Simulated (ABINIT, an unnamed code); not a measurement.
# Excitons of BeTe (F-43m): kernels and approximations, part 3 of 3

Wanted: excitons and ε₂ of BeTe (F-43m).

ABINIT 10.8.3.22 (patched build) and the unnamed code; LDA and many-body steps on it, plane waves. Known limits of the many-body steps: not at the basis limit; exchange with frozen shells missing; no spin-orbit coupling; coarse k mesh; bindings not settled in the k mesh.

So far. Step 13 (Empty states on the mesh, 6×6×6 mesh, 24 bands): On this mesh the gap is 1.847 eV.

The database entry behind the starting cell differs from later determinations by our own check (an axis about 1.5 % short against later determinations), so it need not match the best structure at ambient conditions.

**14. Denser, shifted k mesh (6×6×6)**

This step: Bethe-Salpeter equation on LDA with a scissors shift, plane waves, norm-conserving pseudopotentials.

The input, run.abi:

```
acell 3*1.0 Angstrom
rprim 
  0.000000000000 2.770000000000 2.770000000000
  2.770000000000 0.000000000000 2.770000000000
  2.770000000000 2.770000000000 -0.000000000000
ntypat 2
znucl 4 52
natom 2
typat 1 2
xred 
  0.000000000000 0.000000000000 0.000000000000
  0.250000000000 0.250000000000 0.250000000000
pp_dirpath "pseudos"
pseudos "Be.upf, Te.upf"
ecut 38
ngkpt 6 6 6
nshiftk 1
shiftk 0.11 0.21 0.31
kptopt 3
chksymbreak 0
istwfk *1
occopt 1
irdwfk 1
optdriver 99
bs_calctype 1
mbpt_sciss 1.249 eV
bs_loband 8
nband 14
bs_exchange_term 1
bs_coulomb_term 21
bs_coupling 0
bs_algorithm 2
bs_freq_mesh 0 11 0.1 eV
zcut 0.15 eV
ecuteps 3
ecutwfn 19
inclvkb 2
mdf_epsinf 7.51
irdden 1
bs_haydock_niter 300
bs_haydock_tol -0.02 0
indata_prefix "in"
outdata_prefix "out"
tmpdata_prefix "tmp"
```

On the command line:

```console
> abinit run.abi > log
```

Numbers of over 12 decimals in the logs are rounded to 6 here.

The program printed:

```text
.Version 10.8.3.22 of ABINIT. v10.8.2 released Aug 2026.

 Symmetries : space group F-4 3 m (#216); Bravais cF (face-center cubic)
[... echo of the input left out ...]
== DATASET  1 ==================================================================
-   mpi_nproc: 1, omp_nthreads: -1 (-1 if OMP is not activated)

--- !DatasetInfo
iteration_state: {dtset: 1, }
dimensions: {natom: 2, nkpt: 216, mband: 14, nsppol: 1, nspinor: 1, nspden: 1, mpw: 1149, }
cutoff_energies: {ecut:  19.0, pawecutdg:  -1.0, }
[...]
0.1000   8.0164   0.0081   6.6675   0.0041   7.2603   0.0056
   0.2000   8.0245   0.0162   6.6716   0.0082   7.2658   0.0111
[...]
0.8000   8.1900   0.0683   6.7546   0.0338   7.3790   0.0463
   0.9000   8.2385   0.0780   6.7787   0.0384   7.4119   0.0527

== END DATASET(S) ==============================================================
================================================================================

 -outvars: echo values of variables after computation  --------
           etotal      0.0000000000E+00
            nband          14
             nkpt         216
          spgroup         216
 [... the other variables as echoed above ...]

 Calculation completed.
```

Numbers from this step:

```yaml
direct_gap_of_the_transition_levels: 4.853 eV
transitions_in_the_window: 2592
coulomb_term_of_one_mesh_cell: 0.2599 eV
```

The ε₂ has structure finer than the step of the table below, so its rows give means over 1 eV, whole bins alone (the curve runs from 0 to 10.9 eV). Peaks (eV: height): BSE 5.9: 27.6; no electron-hole interaction 6.3: 30.9; Kohn-Sham, no shift 5.1: 31.3.

Mean over the three Cartesian directions of q; broadening 0.15 eV; transition window only. Limits: finite bands, cutoff and mesh; exchange with frozen shells missing; no spin-orbit coupling; exciton not shown settled in the k mesh. Table of ε₂ by photon energy; means over each step:

```csv
photon energy (eV),BSE,no electron-hole interaction,"Kohn-Sham, no shift"
1,0.0601,0.0436,0.0899
2,0.150,0.104,0.248
3,0.355,0.221,0.900
4,1.48,0.603,9.24
5,16.9,5.84,22.5
6,20.1,22.0,9.79
7,7.25,12.0,7.45
8,5.46,7.99,4.31
9,3.34,4.97,1.84
10,1.55,2.37,0.892
```

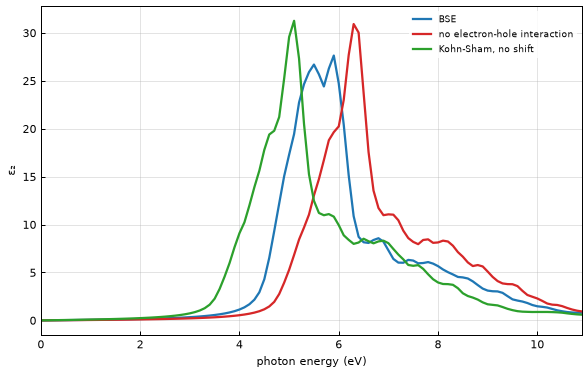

ε₂, plotted against photon energy.

**15. Negative scissors**

Changes to run.abi since step 14:

```diff
@@ -15,6 +15,6 @@
 ecut 38
-ngkpt 6 6 6
+ngkpt 4 4 4
 nshiftk 1
-shiftk 0.11 0.21 0.31
-kptopt 3
+shiftk 0 0 0
+kptopt 1
 chksymbreak 0
@@ -25,18 +25,15 @@
 bs_calctype 1
-mbpt_sciss 1.249 eV
+mbpt_sciss -3.0 eV
 bs_loband 8
-nband 14
+nband 13
 bs_exchange_term 1
-bs_coulomb_term 21
+bs_coulomb_term 11
 bs_coupling 0
-bs_algorithm 2
-bs_freq_mesh 0 11 0.1 eV
+bs_algorithm 1
+bs_freq_mesh 0 4 0.05 eV
 zcut 0.15 eV
-ecuteps 3
+ecuteps 3.6
 ecutwfn 19
 inclvkb 2
-mdf_epsinf 7.51
-irdden 1
-bs_haydock_niter 300
-bs_haydock_tol -0.02 0
+irdscr 1
 indata_prefix "in"
```

On the command line:

```console
> abinit run.abi > log
```

The program printed:

```text
.Version 10.8.3.22 of ABINIT. v10.8.2 released Aug 2026.

 Symmetries : space group F-4 3 m (#216); Bravais cF (face-center cubic)
[... echo of the input left out ...]
== DATASET  1 ==================================================================
-   mpi_nproc: 1, omp_nthreads: -1 (-1 if OMP is not activated)

--- !DatasetInfo
iteration_state: {dtset: 1, }
dimensions: {natom: 2, nkpt: 8, mband: 13, nsppol: 1, nspinor: 1, nspden: 1, mpw: 1158, }
cutoff_energies: {ecut:  19.0, pawecutdg:  -1.0, }
electrons: {nelect:   2.00000000E+01, charge:   0.00000000E+00, occopt:   1.00000000E+00, tsmear:   1.00000000E-02, }

 Exciton: Calculation of dielectric properties by solving the Bethe-Salpeter equation
 in frequency domain and reciprocal space on a transitions basis set.
 Based on a program developed by L. Reining, V. Olevano, F. Sottile,
 S. Albrecht, and G. Onida. Incorporated in ABINIT by M. Giantomassi.

.Using double precision arithmetic ; gwpc =  8

[... cell and pseudopotentials left out ...]
--------------------------------------------------------------------------------

 ==== K-mesh for the wavefunctions ====
 Number of points in the irreducible wedge :     8
[... list of points left out ...]
 Together with 24 symmetry operations and time-reversal symmetry
 yields    64 points in the full Brillouin Zone.

 ==== Q-mesh for the screening function ====
 Number of points in the irreducible wedge :     8
[... list of points left out ...]
 Together with 24 symmetry operations and time-reversal symmetry
 yields    64 points in the full Brillouin Zone.

 vcoul_init : cutoff-mode = AUXILIARY_FUNCTION
 q-points for optical limit:   1
     1)      0.000010    0.000020    0.000030
 setmesh: FFT mesh size selected  =    24x   24x   24
[...]
q = (  0.833103  0.000000  0.833103) [r.l.u.]
 q = (  0.833103  0.833103  0.000000) [r.l.u.]
 Number of electrons calculated from density =   19.9389; Expected =   20.0000
 average of density, n =  0.069508
 r_s =    1.5088
 omega_plasma =   25.4316 [eV]

. Writing resonant excitonic Hamiltonian on file out_BSR; file size=   0.00 [Gb].
 Direct diagonalization of the resonant excitonic Hamiltonian, Matrix size= 576
. Using LAPACK sequential version.
 Excitonic eigenvalues in eV up to n=   32
   0.27280   0.27350   0.27484   0.29208   0.29335   0.29473   0.29663   0.29749
   0.32246   0.73996   0.75069   0.75190   0.79108   0.79636   0.79722   0.81989
   0.82091   0.84536   0.84624   0.84715   0.85929   0.86016   0.86078   0.86219
   0.86270   1.01029   1.01442   1.01528   1.02486   1.02668   1.02723   1.03059

 First excitonic eigenvalue=    0.27 [eV]
 Last  excitonic eigenvalue=   12.06 [eV]

 GW  direct gap       0.00  0.00 [eV]
 EXC direct gap       0.27  0.00 [eV]
 EXC binding energy  -0.27  0.00 [eV]

 Excitonic eigenvalues up to the GW energy gap [eV]

 Macroscopic dielectric function:
 omega [eV] <KS_RPA_nlf>  <GW_RPA_nlf>  <BSE>
   0.0000   9.8174   0.0000  26.5023   0.0000  44.0278   0.0000
   0.0500   9.8184   0.0059  26.5413   0.2745  44.1451   2.2395
   0.1000   9.8213   0.0119  26.6591   0.5611  44.4277   4.7794
[...]
0.4000   9.8808   0.0482  29.1461   3.8228  33.5222  16.1365
   0.4500   9.8978   0.0544  29.6797   5.1281  34.6279  15.5919

 Writing KS-RPA macroscopic dielectric function without local fields to file: out_RPA_NLF_MDF
 Writing GW-RPA macroscopic dielectric function without local fields to file: out_GW_NLF_MDF
 Writing EXC Macroscopic dielectric function to file: out_EXC_MDF

== END DATASET(S) ==============================================================
================================================================================

 -outvars: echo values of variables after computation  --------
           etotal      0.0000000000E+00
            nband          13
             nkpt           8
          spgroup         216
 [... the other variables as echoed above ...]

 Calculation completed.
```

The run ended normally, though the input holds a fault or crude settings.

The fault put into this input: negative scissors.

**16. The runs together**

```csv
run,mesh,transitions,broadening (eV),direct gap (eV),lowest state (eV),binding (eV),mesh cell's term (eV),tallest peak (eV),height
excitons,4×4×4,768,0.15,4.850,4.521,0.329,0.317,4.90,46.2
triplet (no exchange term),4×4×4,768,0.15,4.850,4.486,0.363,0.317,-,-
beyond Tamm-Dancoff,4×4×4,768,0.15,4.850,4.520,0.330,0.317,4.90,45.2
RPA with local fields (no direct term),4×4×4,768,0.15,4.850,-,-,-,6.40,41.4
model screening,4×4×4,768,0.15,4.850,-,-,0.390,5.90,43.4
"denser, shifted k mesh (6×6×6)",6×6×6,2592,0.15,4.853,-,-,0.260,5.90,27.6
"denser, shifted k mesh (6×6×6)",6×6×6,2592,0.15,4.853,-,-,0.260,5.90,27.6
```

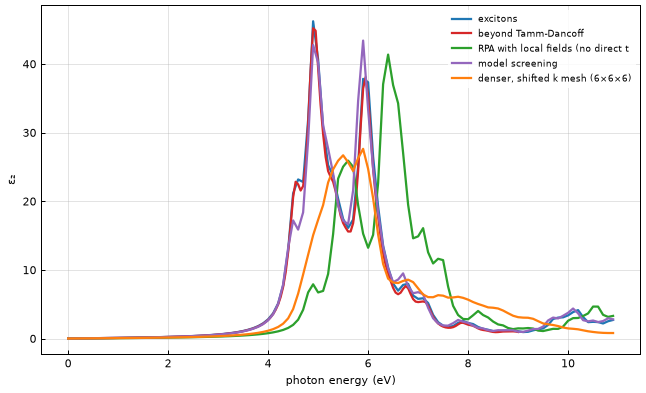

The spectra of the runs.

**17. Summary of results**

| Item | Value |
| --- | --- |
| excitons | lowest state 4.521 eV (not settled in the k mesh) |
| triplet (no exchange term) | lowest state 4.486 eV (not settled in the k mesh) |
| beyond Tamm-Dancoff | lowest state 4.520 eV (not settled in the k mesh) |
| RPA with local fields (no direct term) | tallest peak 6.4 eV |
| model screening | tallest peak 5.9 eV |
| denser, shifted k mesh (6×6×6) | tallest peak 5.9 eV |
| denser, shifted k mesh (6×6×6) | tallest peak 5.9 eV |

In words: On the 4×4×4 mesh the lowest exciton lies at 4.521 eV, 0.329 eV below the direct gap; one cell of the mesh carries a screened Coulomb term of 0.32 eV, so this binding is not shown settled. That state is dark or weak; the first strong one lies at 4.540 eV. Bindings below are those of the lowest state. The rigid shift leaves the direct gap −0.34 eV from the G0W0 value, so all exciton energies with it are off by about as much; bindings are little touched. Triplet (no exchange term), against «excitons (4×4×4)»: the lowest state moves by −0.035 eV (keys changed: bs_exchange_term and bs_freq_mesh). Triplets are dark. Beyond Tamm-Dancoff, against «excitons (4×4×4)»: the lowest state stays within 0.01 eV (keys changed: bs_coupling and bs_freq_mesh). RPA with local fields (no direct term), against «excitons (4×4×4)»: the tallest peak goes from 4.90 eV to 6.40 eV (keys changed: bs_coulomb_term, bs_algorithm, bs_haydock_niter and bs_haydock_tol). Model screening, against «excitons (4×4×4)»: the tallest peak goes from 4.90 eV to 5.90 eV (keys changed: bs_coulomb_term, bs_algorithm, irdscr, mdf_epsinf, irdden, bs_haydock_niter and bs_haydock_tol). Denser, shifted k mesh (6×6×6), against «model screening (4×4×4)»: the tallest peak stays (keys changed: ngkpt, shiftk, kptopt and ecuteps). Denser, shifted k mesh (6×6×6), against «denser, shifted k mesh (6×6×6)»: the tallest peak stays. For «beyond Tamm-Dancoff» the program prints the energy to 0.01 eV alone, so further digits and smaller shifts mean nothing. A rigid shift treats all transitions alike. In the G0W0 table the openings from the upper filled bands to the empty bands at the same k run from +1.37 to +1.59 eV (median +1.59), where the shift is +1.25 eV, so peaks stand off by such differences. Lines within a few meV of each other can be one level split by numerical noise, or distinct levels. Screening is static and electronic alone, and only transitions inside the band window count. The 4×4×4 mesh is coarse for this cell, which bears on the long-range parts of exchange and screening. The norm-conserving file of at least one element keeps a d shell over frozen s and p shells of the same row. Exchange with those shells is missing from the self-energy, an error of 0.3 to 0.9 eV in cases checked, whose sign depends on which edge lies on those atoms. The many-body steps are scalar-relativistic: spin-orbit coupling is not in them.

[Paths, hosts, dates, memory and timing lines, banners, echoed tables and standing remarks are left out of the program output.]

[Logs are printed without paths, hosts, clocks, repeated set-up lines and the standing remarks that a program may print on its own settings, such as how far it seeks lower states.]

[Runs of the session that timed out or met a known fault of the program may be left out.]

[Hosts, paths, dates, database ids (printed as entryN), source tags and the programs' standing remarks are cut or masked in the printed files.]

[G0W0 gaps are taken among the corrected bands and points alone; a level outside them can change the order at an edge.]

[Where the unnamed code stands beside ABINIT at settings called matched, ABINIT's density can come from a denser mesh and the files from another edition; pairs whose starting gaps differed by over 0.03 eV were left out, so agreement reads better than it is.]
